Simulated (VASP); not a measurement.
# Atoms in OsSb₂

OsSb₂, orthorhombic, space group Pnnm (No. 58), with a = 5.967 Å, b = 6.722 Å and c = 3.242 Å. Cell and atoms were relaxed with r²SCAN in VASP.

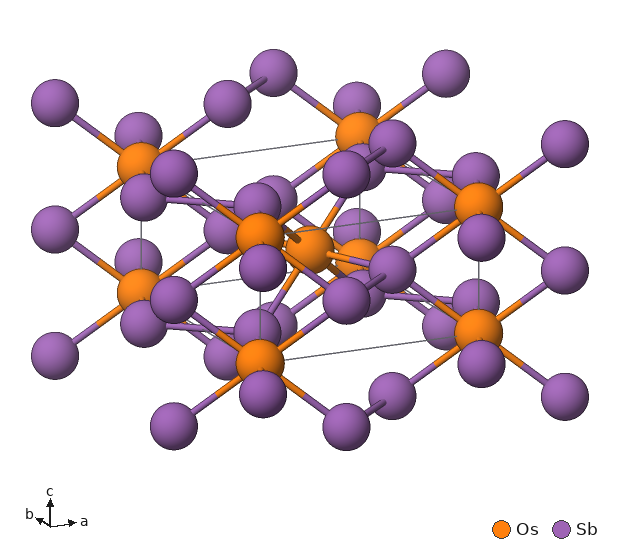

The frame is the conventional cell. Atoms beyond the cell are drawn where they complete the neighbours of those inside.

**How many Sb atoms surround each Os, and how are they arranged?** Six Sb, at the corners of a distorted octahedron, 2.64–2.67 Å away.

**And seen from Sb: to which atoms is it bound?** To three Os and one Sb.

Run time: 5 min on 2 MPI ranks of Intel Xeon 6975P-C (Granite Rapids), shared host (VASP, cell relaxation, r2SCAN, Sb2Os, 6 atoms, k-mesh 4×4×7, cutoff 520 eV).
